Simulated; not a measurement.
# NH₂Cl (triplet): inputs that go wrong at distance Cl1–H2 along a hydrogen transfer = 1.746 Å

2 inputs are run for NH₂Cl (triplet) as typed; the log has to tell whether the result can be used and what must change.

The runs use an electronic-structure code, Gaussian basis; the settings change from run to run.

10 further runs of the same task are left out: 9 that didn't finish, 1 set aside as unsound or not needed.

## 1. What is computed

The geometry derives from fragments relaxed apart (PBE0/def2-TZVP) and kept rigid, so it is no stationary point. A hydrogen atom is moved between rigid fragments.

4 atoms, charge 0, spin multiplicity 3.

Atoms are counted from 1 here; the program's logs count them from 0.

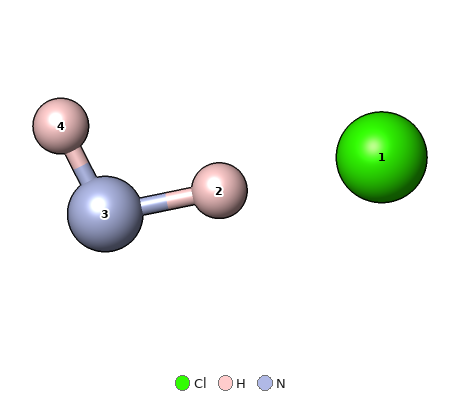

The structure; chlorine green, hydrogen pink, nitrogen light blue; atoms are numbered from 1 in the order of the file.

Coordinates:

```
atom     x (Å)     y (Å)    z (Å)
 Cl1  -1.99027   0.25106  0.00000
  H2  -0.24427   0.25106  0.00000
  N3   0.98273   0.25106  0.00000
  H4   1.25181  -0.75317  0.00000
```

## 2. Try 1

The input, in.yaml:

```yaml
crystal:
  periodic: [false, false, false]
  atoms:
    - {symbol: Cl, position_ang: [-1.990270, 0.251057, 0.000000]}
    - {symbol: H, position_ang: [-0.244270, 0.251057, 0.000000]}
    - {symbol: N, position_ang: [0.982730, 0.251057, 0.000000]}
    - {symbol: H, position_ang: [1.251811, -0.753170, 0.000000]}
basis:
  gaussian: {orbitals: def2-SVP, point_charges: [{charge: -1.00, position_ang: [5.073, -0.320, -0.965]}]}
magnetization: {spin_polarized: false, initial_magnetization: 2}
correlation: {active_space: {window: {electrons: 12, orbitals: 7}, states: [{multiplicity: 3, weights: [1, 0.5, 0.5]}], root: 2}}
multiplicity: 3
```

Launch:

```bash
$ dft run in.yaml --threads 1 --pin off --events-out ev --progress --plain --max-ram 2393MiB
```

Standard output:

```text
Error: YAML parse error: error: line 12 column 1: unknown field `multiplicity`, expected one of crystal, accuracy, basis, kpoints, hamiltonian, magnetization, projection, total_charge, correlation, batch, efield, external_charges, scf, relax, neb, saddle, md, ramp, phonons, dielectric, real_time, elastic, magnetic_configurations, gw, evaluate, workflow, output, checkpoint, execution
  --> <input>:12:1
   |
10 | magnetization: {spin_polarized: false, initial_magnetization: 2}
11 | correlation: {active_space: {window: {electrons: 12, orbitals: 7}…
12 | multiplicity: 3
   | ^ unknown field `multiplicity`, expected one of crystal, accuracy, basis, kpoints, hamiltonian, magnetization, projection, total_charge, correlation, batch, efield, external_charges, scf, relax, neb, saddle, md, ramp, phonons, dielectric, real_time, elastic, magnetic_configurations, gw, evaluate, workflow, output, checkpoint, execution
```

Wall time 0.03 s (1 thread of Arm Neoverse V2, shared host).

What is wrong: The run was refused. The input holds a key that the program doesn't read here. Fix: remove it or spell it as the reference does.

## 3. Try 2

The input, in.yaml:

```yaml
crystal:
  periodic: [false, false, false]
  atoms:
    - {symbol: Cl, position_ang: [-1.990270, 0.251057, 0.000000]}
    - {symbol: H, position_ang: [-0.244270, 0.251057, 0.000000]}
    - {symbol: N, position_ang: [0.982730, 0.251057, 0.000000]}
    - {symbol: H, position_ang: [1.251811, -0.753170, 0.000000]}
basis:
  gaussian: {orbitals: cc-pVDZ}
magnetization: {spin_polarized: false, initial_magnetization: 2}
correlation: {method: ccsd_t, frozen_orbitals: {Cl: 20}}
```

Launched as before.

Standard output:

```text
Functional definition: HF
  name "HF"
  cite "Fock, Z. Phys. 61, 126 (1930) doi:10.1007/BF01340294"
  parent pbe
  exchange = exact_x
  correlation = 0
Error: "frozen_orbitals" has no count for H
```

Wall time 0.06 s (1 thread of Arm Neoverse V2, shared host).

What is wrong: The run was refused. The frozen-orbital counts are incomplete or too large. Fix: leave frozen_orbitals out, or give each element a count that its core has.

## 4. How the runs ended

| try | level | ended | cause | time |
| --- | --- | --- | --- | --- |
| 1 | CASSCF(12,7)/def2-SVP | refused | the input holds a key that the program doesn't read here | 0.03 s |
| 2 | CCSD(T) on ROHF/cc-pVDZ | refused | the frozen-orbital counts are incomplete or too large | 0.06 s |

2 refused.
